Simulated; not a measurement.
# Phonon branches of Pd

Palladium (Pd, space group Fm3̄m, No. 225); a = 3.980 Å. Frequencies computed with RPBE by linear response on a 4 × 4 × 4 mesh of wavevectors (a plane-wave cutoff of 420 eV and 24 × 24 × 24 k-points), at the computed lattice constants. The density of states is smoothed a little.

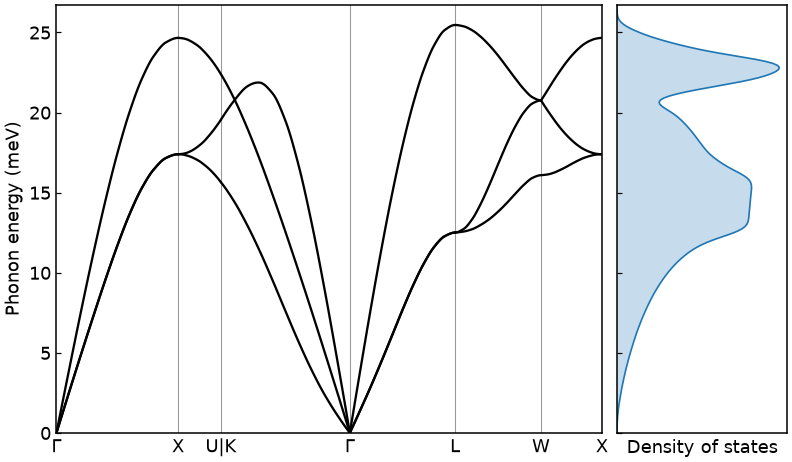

One atom in the primitive cell leaves just the three acoustic branches. Half of the modes lie below 16.0 meV. The zero-point energy comes to 24.5 meV per atom.

| point | frequencies (meV) |
| --- | --- |
| Γ | 0.0 (3×) |
| X | 17.4 (2×), 24.7 |
| U, K | 15.6, 19.6, 22.4 |
| L | 12.5 (2×), 25.5 |
| W | 16.1, 20.8 (2×) |

Cost of the run (DFPT phonons, RPBE, Pd, 1 atom, k-mesh 24×24×24, cutoff 420 eV, q-mesh 4×4×4): 5.1 min of wall time on 4 threads of Arm Neoverse V2, shared host.
